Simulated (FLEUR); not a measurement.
**A series of single points on C**

System: C (P6₃/mmc, 4 atoms in the cell).
Method: Kohn-Sham DFT of a periodic cell, LDA, all-electron, no spin polarisation (FLEUR MaX-R8.1 (later development tree)).

The 5 runs differ only in the geometry, by an even scaling of the cell at fixed fractional positions. The structure derives from an entry of the Crystallography Open Database.

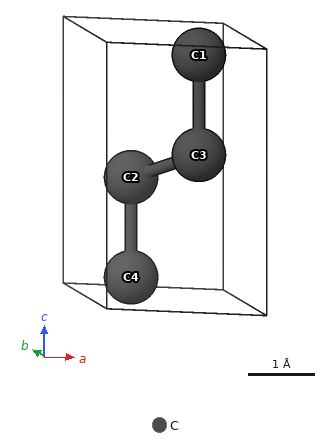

Figure 1. The structure of run 3 (ball-and-stick view of the cell of the calculation, seen slightly off an axis; atoms are numbered from 1 in the order of the input).

**Input of run 3**
```
<?xml version="1.0" encoding="UTF-8" standalone="no"?>
<fleurInput fleurInputVersion="0.39">
   <comment>
      C                                                                                                   
   </comment>
   <calculationSetup>
      <cutoffs Kmax="5.34" Gmax="16.6" GmaxXC="16.6" numbands="0"/>
      <scfLoop itmax="60" minDistance="0.00001" maxIterBroyd="15" imix="Anderson" alpha="0.05" precondParam="0.0" spinf="2.0" sdNocoIR="T"/>
      <coreElectrons ctail="T" frcor="F" kcrel="0" coretail_lmax="0"/>
      <xcFunctional name="vwn" relativisticCorrections="F"/>
      <magnetism jspins="1"/>
      <soc l_soc="F" theta="0.0" phi="0.0" spav="F"/>
      <expertModes spex="0" secvar="F"/>
      <geometryOptimization l_f="F" forcealpha="1.0" forcemix="BFGS" epsdisp="0.00001" epsforce="0.00001"/>
      <ldaU l_linMix="F" mixParam="0.05" spinf="1.0"/>
   </calculationSetup>
   <cell>
      <bzIntegration valenceElectrons="16.0" mode="hist" fermiSmearingEnergy="0.00183747">
         <kPointListSelection listName="default-1"/>
         <!-- k-points included here -->
         <xi:include xmlns:xi="http://www.w3.org/2001/XInclude" href="kpts.xml"> </xi:include>
      </bzIntegration>
      <!-- symmetry operations included here -->
      <xi:include xmlns:xi="http://www.w3.org/2001/XInclude" href="sym.xml"> </xi:include>
      <bulkLattice scale="1.0000000000">
         <bravaisMatrix>
            <row-1>    4.7660782588536597     0.0000000000000000     0.0000000000000000</row-1>
            <row-2>   -2.3830391294268298     4.1275448486208255     0.0000000000000000</row-2>
            <row-3>    0.0000000000000000     0.0000000000000000     7.7830260167775593</row-3>
         </bravaisMatrix>
      </bulkLattice>
   </cell>
   <atomSpecies>
      <species name="Carbon (C)" element="C" atomicNumber="6">
         <mtSphere radius="1.31" gridPoints="447" logIncrement="0.023"/>
         <atomicCutoffs lmax="8" lnonsphr="6"/>
         <electronConfig flipSpins="F">
            <coreConfig>(1s1/2)</coreConfig>
            <valenceConfig>(2s1/2) (2p1/2) (2p3/2)</valenceConfig>
            <stateOccupation state="(2p1/2)" spinUp="0.333333" spinDown="0.333333"/>
            <stateOccupation state="(2p3/2)" spinUp="0.666667" spinDown="0.666667"/>
         </electronConfig>
         <energyParameters s="2" p="2" d="3" f="4"/>
         <lo type="SCLO" l="0" n="2" eDeriv="2"/>
         <lo type="SCLO" l="1" n="2" eDeriv="2"/>
         <lo type="SCLO" l="2" n="3" eDeriv="2"/>
      </species>
   </atomSpecies>
   <atomGroups>
      <atomGroup species="Carbon (C)">
         <relPos label="                   1">-1.000/3.000 1.000/3.000 -1.000/16.000</relPos>
         <relPos label="                   2">1.000/3.000 -1.000/3.000 7.000/16.000</relPos>
         <relPos label="                   3">-1.000/3.000 1.000/3.000 -7.000/16.000</relPos>
         <relPos label="                   4">1.000/3.000 -1.000/3.000 1.000/16.000</relPos>
         <force calculate="T" relaxXYZ="TTT"/>
      </atomGroup>
   </atomGroups>
   <output dos="F" band="F" slice="F">
      <checks vchk="F" cdinf="F"/>
      <bandDOS minEnergy="-.5*Htr" maxEnergy="0.5*Htr" sigma="0.015" storeEVData="T"/>
      <vacuumDOS vacdos="F" integ="F" star="F" nstars="0" locx1="0.0" locy1="0.0" locx2="0.0" locy2="0.0" nstm="0" tworkf="0.0"/>
      <unfoldingBand unfoldBand="F" supercellX="1" supercellY="1" supercellZ="1"/>
      <plotting iplot="0" polar="F">
         <plot TwoD="T" vec1="  1.0  0.0  0.0" vec2="  0.0  1.0  0.0" vec3="  0.0  0.0  1.0" zero="  0.0  0.0  0.0" file="plot"/>
      </plotting>
      <chargeDensitySlicing numkpt="0" minEigenval="0.0" maxEigenval="0.0" nnne="0" pallst="F"/>
      <specialOutput eonly="F"/>
      <moessbauerParams electricFieldGradient="T" isomerShift="T" coreHyperfine="T" valenceHyperfine="T"/>
      <magneticCircularDichroism mcd="F" energyLo="-10.0" energyUp="0.0"/>
   </output>
  <!-- We include the file relax.xml here to enable relaxations (see documentation) -->
  <xi:include xmlns:xi="http://www.w3.org/2001/XInclude" href="relax.xml"> <xi:fallback/> </xi:include>
</fleurInput>
```

Command:
```bash
inpgen -f crystal.txt -profile fastHighL; fleur_MPI
```

Run 4 has the same physical settings and fractional positions; its lattice vectors (Å) are:
```
   2.555289    0.000000    0.000000
  -1.277645    2.212945    0.000000
   0.000000    0.000000    4.172798
```

**Results, with one run withheld**

| run | volume per atom (Å³) | free energy per atom, from the lowest run given (meV) | gap on the mesh (eV) |
| --- | --- | --- | --- |
| 1 | 5.332 | 8.76 | 2.98 |
| 2 | 5.445 | 0.00 | 3.05 |
| 3 | 5.672 | 3.65 | 3.18 |
| 4 | 5.899 | ? | ? |
| 5 | 6.012 | 53.14 | 3.35 |

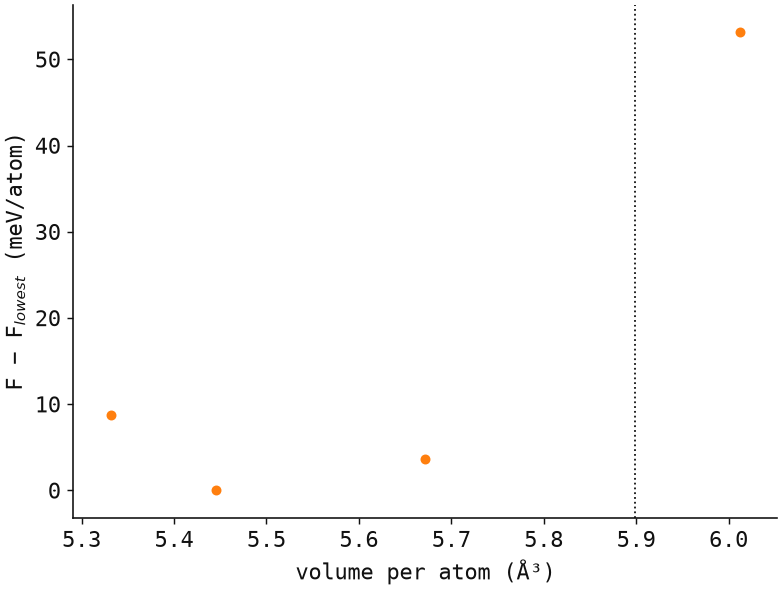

Figure 2. Free energy per atom of the runs given; the dotted line marks run 4.

Estimate the energy of run 4 from the others.

A quadratic polynomial in V^(−2/3) (the Birch–Murnaghan form), fitted to the 4 runs given, misses them by at most 0.05 meV per atom. With x = V^(−2/3) − 0.31690 Å⁻², it reads F = −0.14358 − 1096.2 x + 1.7931e+05 x² (meV per atom). At run 4 it gives 31.62 meV per atom, and the run itself gives 31.53. The fit has its minimum at 5.525 Å³ per atom, where V d²F/dV² gives 473 GPa. Cell shape and fractional positions are held, so this is the stiffness under even scaling; the relaxed bulk modulus wasn't computed. The gap on the mesh goes, without turning, from 2.98 eV in run 1 to 3.35 eV in run 5; run 4 has 3.29 eV. These are gaps of this functional on this mesh, which can miss the band edges; they aren't the measured gap.

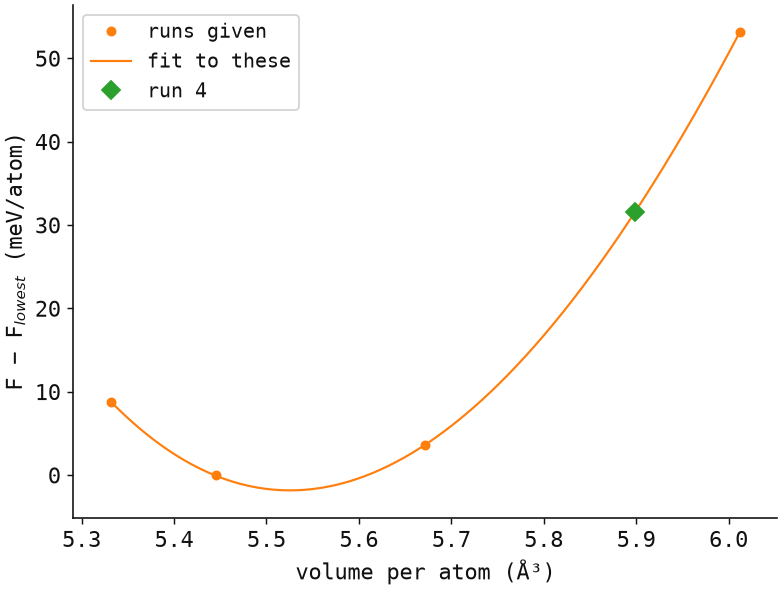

Figure 3. The fit and the withheld run.

**Output (run 4)**
```
Welcome to FLEUR        (www.flapw.de)
      MaX-Release 8.1          (www.max-centre.eu)

 ========== k-point set info ==========
 Selected k-point list: default-1
 k-point list type: mesh
 12 x 12 x 7
 Number of k points: 76

 ------------Calculation Setup---------------------------
 Number of MPI-tasks      :            1
 Number of PE/node        :            1
 Number of OMP-threads    :            1
 Most efficient MPI parallelization for:
           1           2           4          19          38          76
 Additional eigenvalue parallelization possible
 Number of basis functions:          488
 Approximate size of matrices (H+S) per k-point:         0.004 GB
 --------------------------------------------------------

 Iteration:     1   Distance:      24.44036502 me/bohr^3

 Iteration:     2   Distance:      23.02060180 me/bohr^3

 Iteration:     3   Distance:       3.82484217 me/bohr^3

 Iteration:     4   Distance:       1.56377166 me/bohr^3

 Iteration:     5   Distance:       0.26010191 me/bohr^3

 Iteration:     6   Distance:       0.04465072 me/bohr^3

 Iteration:     7   Distance:       0.00910109 me/bohr^3

 Iteration:     8   Distance:       0.00072855 me/bohr^3

 Iteration:     9   Distance:       0.00037599 me/bohr^3

 Iteration:    10   Distance:       0.00002670 me/bohr^3

 Iteration:    11   Distance:       0.00000994 me/bohr^3

 ********************************************************************
 Run finished successfully
 Stop message:
   all done
 ********************************************************************
```

Run times: 5 timed runs behind this (LDA equation of state; inputs of 4 atoms) took 41 to 47 s of wall time each (median 45 s), on one thread of Arm Neoverse V1. The hosts were shared with other jobs.
